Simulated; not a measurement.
## Molecular dynamics of Ga2N2H6F2 (part 1 of 2)

System: Ga2N2H6F2, SMILES [F][GaH-]1[NH2+][GaH-]([F])[NH2+]1.
Method: RKS BLYP-d4/6-31G*.

The geometry comes from this level: PBE0-D4/def2-TZVP. Figures and captions count atoms from 1; the log counts them from 0 in places.

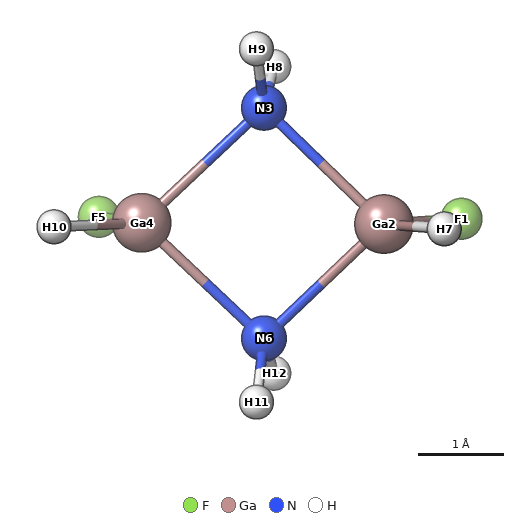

Figure 1. The starting structure (ball-and-stick view, seen on its broad side; atoms are numbered from 1 in the order of the input). Sticks mark near contacts. Bond lengths as drawn: F–Ga 1.77 Å, Ga–H 1.55 Å, Ga–N 2.00 Å and H–N 1.01 to 1.02 Å.

### Input
```yaml
crystal:
  periodic: [false, false, false]
  atoms:
    - {symbol: F, position_ang: [-2.190942, -0.837262, 1.179213]}
    - {symbol: Ga, position_ang: [-0.423349, -0.703033, 1.206122]}
    - {symbol: N, position_ang: [0.135579, -1.200840, -0.647840]}
    - {symbol: Ga, position_ang: [0.691718, 0.666037, -1.098243]}
    - {symbol: F, position_ang: [-0.522155, 1.211603, -2.269568]}
    - {symbol: N, position_ang: [-0.066345, 1.191354, 0.675707]}
    - {symbol: H, position_ang: [0.411908, -1.283279, 2.382020]}
    - {symbol: H, position_ang: [-0.667901, -1.480430, -1.202788]}
    - {symbol: H, position_ang: [0.834903, -1.926762, -0.740702]}
    - {symbol: H, position_ang: [2.207749, 0.921623, -1.329371]}
    - {symbol: H, position_ang: [0.525397, 1.739197, 1.287550]}
    - {symbol: H, position_ang: [-0.936570, 1.701801, 0.557909]}
basis:
  gaussian: {orbitals: "6-31G*"}
hamiltonian: {xc: {name: BLYP}, dispersion: d4}
md: {timestep: 1 fs, n_steps: 20, ensemble: nvt_nose_hoover, temperature: 1500, initial_velocities: maxwell_boltzmann, seed: 664}
```

Run as:
```bash
dft run in.yaml --threads 4 --pin off --events-out ev --progress --plain --max-ram 11315MiB
```

### Log
```
Functional definition: BLYP
  name "BLYP"
  cite "Becke, Phys. Rev. A 38, 3098 (1988) doi:10.1103/PhysRevA.38.3098"
  cite "Lee, Yang & Parr, Phys. Rev. B 37, 785 (1988) doi:10.1103/PhysRevB.37.785"
  parameter beta = 0.0042
  parameter a = 0.04918
  parameter b = 0.132
  parameter c = 0.2533
  parameter d = 0.349
  exchange = b88_x(beta = beta)
  correlation = lyp_c(a = a, b = b, c = c, d = d)
1672 factors; their error is unknown
mean field evaluation 1: about -113239.6263 eV, gradient 1.1e2 eV
mean field evaluation 2: about -113167.9340 eV, gradient 2.2e2 eV
mean field evaluation 4: about -113258.5865 eV, gradient 2.2e1 eV
mean field evaluation 8: about -113259.4060 eV, gradient 3.3e-1 eV
mean field evaluation 16: about -113259.3613 eV, gradient 1.6e-4 eV
mean field -113259.36133651 eV, -4162.2047591642 hartree, gradient 5.6e-5 eV, S^2 0.000000; 0 other end points of the search recorded, 0 dependent functions left out
the calculation of the forces begins
reference -113259.36179563 eV, -4162.2047760368 hartree; 50, 50 occupied and 92, 92 virtual orbitals, 1672 factors
md step     0: t =     0.00 fs  T =  1500.0 K  F+E_penalty+E_count = -113260.07278371 eV  E_kin = 1.938900 eV  conserved = -113258.13388372 eV  (28 SCF iters)
these checks for a lower state are left out or cut short: starts, cluster_reference, orbital_swaps, neighbouring_geometries, increment
1672 factors; their error is unknown
mean field -113259.16322357 eV, -4162.1974786479 hartree, gradient 8.7e-6 eV, S^2 0.000000; 0 other end points of the search recorded, 0 dependent functions left out
[... from here on the field's lines of each further geometry are left out, up to the last ...]
md step     1: t =     1.00 fs  T =  1366.7 K  F+E_penalty+E_count = -113259.87386897 eV  E_kin = 1.766603 eV  conserved = -113258.10726940 eV  (30 SCF iters, 5 dispersion substeps)
md step     2: t =     2.00 fs  T =  1191.7 K  F+E_penalty+E_count = -113259.62633357 eV  E_kin = 1.540417 eV  conserved = -113258.08595345 eV  (30 SCF iters, 5 dispersion substeps)
md step     3: t =     3.00 fs  T =  1162.8 K  F+E_penalty+E_count = -113259.61014250 eV  E_kin = 1.503092 eV  conserved = -113258.10717792 eV  (30 SCF iters, 5 dispersion substeps)
md step     4: t =     4.00 fs  T =  1133.7 K  F+E_penalty+E_count = -113259.57708665 eV  E_kin = 1.465446 eV  conserved = -113258.11192263 eV  (30 SCF iters, 5 dispersion substeps)
md step     5: t =     5.00 fs  T =  1019.3 K  F+E_penalty+E_count = -113259.42300276 eV  E_kin = 1.317545 eV  conserved = -113258.10595437 eV  (30 SCF iters, 5 dispersion substeps)
md step     6: t =     6.00 fs  T =   866.3 K  F+E_penalty+E_count = -113259.22074894 eV  E_kin = 1.119746 eV  conserved = -113258.10176478 eV  (31 SCF iters, 5 dispersion substeps)
md step     7: t =     7.00 fs  T =   743.7 K  F+E_penalty+E_count = -113259.05347878 eV  E_kin = 0.961314 eV  conserved = -113258.09324060 eV  (31 SCF iters, 5 dispersion substeps)
md step     8: t =     8.00 fs  T =   743.1 K  F+E_penalty+E_count = -113259.05119988 eV  E_kin = 0.960476 eV  conserved = -113258.09218679 eV  (31 SCF iters, 5 dispersion substeps)
md step     9: t =     9.00 fs  T =   844.2 K  F+E_penalty+E_count = -113259.20551925 eV  E_kin = 1.091219 eV  conserved = -113258.11627997 eV  (30 SCF iters, 5 dispersion substeps)
md step    10: t =    10.00 fs  T =   817.1 K  F+E_penalty+E_count = -113259.18331291 eV  E_kin = 1.056157 eV  conserved = -113258.12977118 eV  (31 SCF iters, 5 dispersion substeps)
md step    11: t =    11.00 fs  T =   581.9 K  F+E_penalty+E_count = -113258.84397398 eV  E_kin = 0.752146 eV  conserved = -113258.09506088 eV  (30 SCF iters, 5 dispersion substeps)
md step    12: t =    12.00 fs  T =   451.8 K  F+E_penalty+E_count = -113258.66404513 eV  E_kin = 0.583966 eV  conserved = -113258.08384953 eV  (30 SCF iters, 5 dispersion substeps)
md step    13: t =    13.00 fs  T =   538.2 K  F+E_penalty+E_count = -113258.80279565 eV  E_kin = 0.695651 eV  conserved = -113258.11152244 eV  (32 SCF iters, 5 dispersion substeps)
md step    14: t =    14.00 fs  T =   603.4 K  F+E_penalty+E_count = -113258.88737217 eV  E_kin = 0.780015 eV  conserved = -113258.11253034 eV  (31 SCF iters, 5 dispersion substeps)
md step    15: t =    15.00 fs  T =   572.6 K  F+E_penalty+E_count = -113258.83894604 eV  E_kin = 0.740178 eV  conserved = -113258.10485172 eV  (31 SCF iters, 5 dispersion substeps)
md step    16: t =    16.00 fs  T =   513.9 K  F+E_penalty+E_count = -113258.75700452 eV  E_kin = 0.664222 eV  conserved = -113258.09979547 eV  (31 SCF iters, 5 dispersion substeps)
md step    17: t =    17.00 fs  T =   506.9 K  F+E_penalty+E_count = -113258.73884179 eV  E_kin = 0.655244 eV  conserved = -113258.09157182 eV  (31 SCF iters, 5 dispersion substeps)
md step    18: t =    18.00 fs  T =   630.7 K  F+E_penalty+E_count = -113258.90185222 eV  E_kin = 0.815295 eV  conserved = -113258.09570356 eV  (31 SCF iters, 5 dispersion substeps)
md step    19: t =    19.00 fs  T =   818.2 K  F+E_penalty+E_count = -113259.16691601 eV  E_kin = 1.057600 eV  conserved = -113258.12006420 eV  (31 SCF iters, 5 dispersion substeps)
the calculation of the forces begins
reference -113258.52242915 eV, -4162.1739298875 hartree; 50, 50 occupied and 92, 92 virtual orbitals, 1672 factors
1672 factors; their error is unknown
mean field evaluation 192: about -113258.5220 eV, gradient 2.9e-2 eV
mean field -113258.52196832 eV, -4162.1739129522 hartree, gradient 2.6e-5 eV, S^2 0.000000; 1 other end points of the search recorded, 0 dependent functions left out
the calculation of the forces begins
reference -113258.52242915 eV, -4162.1739298875 hartree; 50, 50 occupied and 92, 92 virtual orbitals, 1672 factors
md step    20: t =    20.00 fs  T =   842.4 K  F+E_penalty+E_count = -113259.20069586 eV  E_kin = 1.088866 eV  conserved = -113258.12451615 eV  (31 SCF iters, 5 dispersion substeps)
```

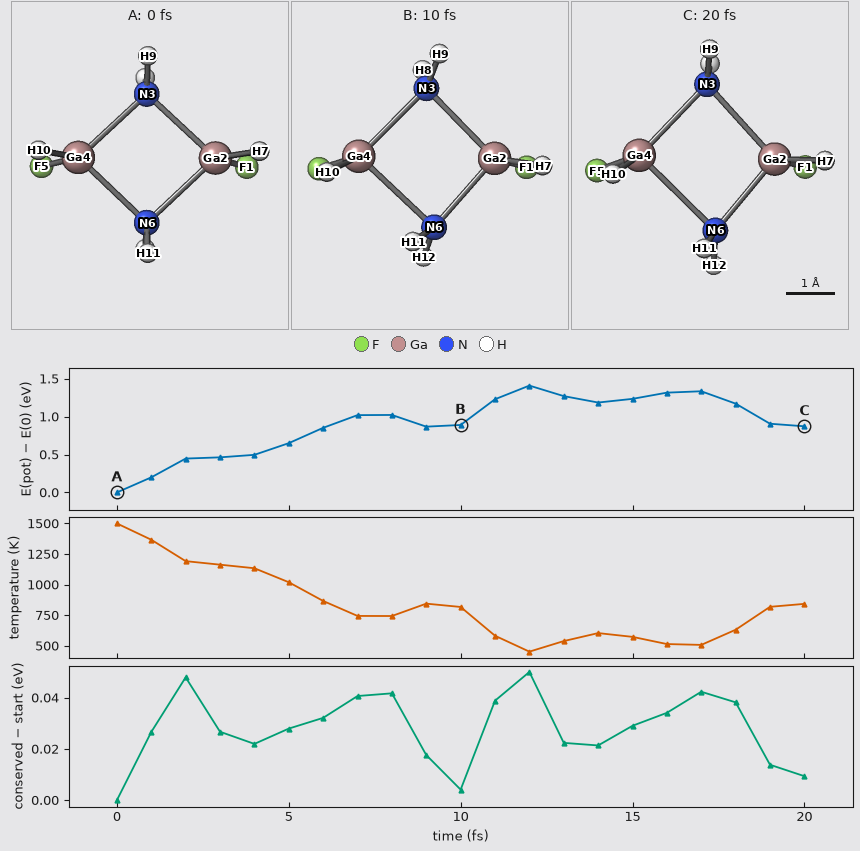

Figure 2. Frames of the molecular dynamics (ball-and-stick, seen at a tilt) above the curves, on which the letters mark them. The trajectory kept here has 21 frames over 20 fs. The temperature starts at 1500 K, ranges from 452 to 1500 K and averages 625 K over the second half. The potential energy ends 0.872 eV above its first value. The conserved quantity stays within 0.05 eV. After an unweighted best fit of the last frame on the first, the root-mean-square displacement is 0.26 Å, and H10 has moved furthest (0.46 Å).

```
Total energy: -113259.20115669 eV, -4162.1988726646 hartree
Atom 0 at    -2.279117    -0.813954     1.100757 Å, force     1.957218    -0.025933     0.008199 eV/Å
Atom 1 at    -0.382243    -0.673320     1.215518 Å, force    -1.969062    -0.601743     1.045484 eV/Å
Atom 2 at     0.261467    -1.384178    -0.696224 Å, force    -0.427286     1.147241     0.470640 eV/Å
Atom 3 at     0.647998     0.617959    -1.126484 Å, force    -1.875762     0.128884     0.139287 eV/Å
Atom 4 at    -0.504255     1.340656    -2.315092 Å, force     0.372815    -0.515877     0.298894 eV/Å
Atom 5 at    -0.107223     1.250233     0.913012 Å, force     0.152745    -1.699288    -1.955072 eV/Å
Atom 6 at     0.365474    -1.162630     2.575888 Å, force    -0.211308    -0.115152    -0.689257 eV/Å
Atom 7 at    -0.539928    -1.787010    -1.208293 Å, force     0.111571     0.176732     0.117646 eV/Å
Atom 8 at     1.023534    -2.071592    -0.697539 Å, force     0.100255     0.173926     0.006760 eV/Å
Atom 9 at     1.979254     1.213867    -0.880082 Å, force     1.593251     0.264644    -0.156482 eV/Å
Atom 10 at     0.717283     1.688042     1.239590 Å, force     1.385888     0.579580     0.808423 eV/Å
Atom 11 at    -0.846130     1.919585     0.940093 Å, force    -1.190323     0.486984    -0.094522 eV/Å
Dipole moment:     0.819383    -0.201701    -0.022941 e Å
```

### Trajectory as extended XYZ (Å, eV, eV/Å), 17 of the 21 frames kept, from step=0 to step=20
```
12
Properties=species:S:1:pos:R:3:forces:R:3 step=0 time_fs=0.0 energy=-113260.07278 temperature=1500.0
F    -2.1909   -0.8373    1.1792   -0.4739  -0.0605   0.0371
Ga   -0.4233   -0.7030    1.2061    0.0332  -0.2757   0.5034
N     0.1356   -1.2008   -0.6478    0.0544   0.0166   0.0363
Ga    0.6917    0.6660   -1.0982    0.4302   0.2118  -0.3172
F    -0.5222    1.2116   -2.2696   -0.2895   0.1659  -0.3439
N    -0.0663    1.1914    0.6757    0.0587  -0.0324   0.0090
H     0.4119   -1.2833    2.3820    0.1111  -0.0814   0.1643
H    -0.6679   -1.4804   -1.2028   -0.4615  -0.1495  -0.3121
H     0.8349   -1.9268   -0.7407    0.4445  -0.4224  -0.0359
H     2.2077    0.9216   -1.3294    0.2078   0.0376  -0.0358
H     0.5254    1.7392    1.2875    0.3829   0.3082   0.3684
H    -0.9366    1.7018    0.5579   -0.4979   0.2818  -0.0736
12
Properties=species:S:1:pos:R:3:forces:R:3 step=1 time_fs=1.0 energy=-113259.87387 temperature=1366.7
F    -2.2007   -0.8360    1.1752   -0.1414  -0.0480   0.0350
Ga   -0.4193   -0.7009    1.2053   -0.1430  -0.3965   0.8187
N     0.1425   -1.2082   -0.6508   -0.2945  -1.1661  -0.7295
Ga    0.6898    0.6632   -1.1000   -0.1543   0.1190  -0.1020
F    -0.5216    1.2187   -2.2715   -0.2502   0.1212  -0.3061
N    -0.0739    1.1951    0.6979   -0.0203  -2.7239  -1.7449
H     0.4172   -1.2609    2.4310   -0.0920   0.0185  -0.1940
H    -0.6882   -1.4938   -1.2384    0.8155   0.1768   0.5884
H     0.8556   -1.9690   -0.7066   -0.4767   0.4959  -0.0857
H     2.1729    0.9480   -1.2795    0.7180   0.1246  -0.1300
H     0.5571    1.7018    1.2104    2.0582   1.9229   2.0196
H    -0.9045    1.6890    0.5556   -2.0193   1.3556  -0.1695
12
Properties=species:S:1:pos:R:3:forces:R:3 step=2 time_fs=2.0 energy=-113259.62633 temperature=1191.7
F    -2.2105   -0.8347    1.1712    0.1689  -0.0380   0.0326
Ga   -0.4152   -0.6989    1.2047   -0.3367  -0.4857   1.1021
N     0.1492   -1.2164   -0.6542   -0.4194  -1.9036  -1.0934
Ga    0.6878    0.6604   -1.1017   -0.6570   0.0091   0.0209
F    -0.5212    1.2258   -2.2735   -0.2020   0.0754  -0.2682
N    -0.0815    1.1969    0.7188    0.1874  -3.6689  -2.0251
H     0.4216   -1.2383    2.4781   -0.2544   0.0818  -0.5093
H    -0.7007   -1.5054   -1.2684    1.5575   0.3386   1.1519
H     0.8717   -2.0064   -0.6734   -1.0820   1.1390  -0.2111
H     2.1450    0.9756   -1.2309    1.1374   0.2140  -0.1837
H     0.6085    1.6829    1.1525    2.4749   2.3178   2.1871
H    -0.8917    1.6891    0.5517   -2.5745   1.9205  -0.2039
12
Properties=species:S:1:pos:R:3:forces:R:3 step=4 time_fs=4.0 energy=-113259.57709 temperature=1133.7
F    -2.2297   -0.8323    1.1633    0.7098  -0.0270   0.0257
Ga   -0.4072   -0.6950    1.2038   -0.7898  -0.5922   1.4878
N     0.1618   -1.2368   -0.6633   -0.3114  -1.8123  -0.8033
Ga    0.6835    0.6548   -1.1052   -0.9689  -0.0678   0.1354
F    -0.5206    1.2402   -2.2780   -0.0877  -0.0176  -0.1941
N    -0.0956    1.1941    0.7571    1.6032   0.0316  -0.9352
H     0.4221   -1.1905    2.5553   -0.4289   0.0969  -0.9329
H    -0.6789   -1.5189   -1.2932    1.5393   0.2385   1.2458
H     0.8709   -2.0460   -0.6143   -1.1468   1.3068  -0.4765
H     2.1237    1.0374   -1.1391    1.2663   0.2518  -0.2010
H     0.7652    1.7010    1.0892   -1.4793   0.0150   0.2215
H    -0.9305    1.7407    0.5402    0.0943   0.5762   0.4268
```
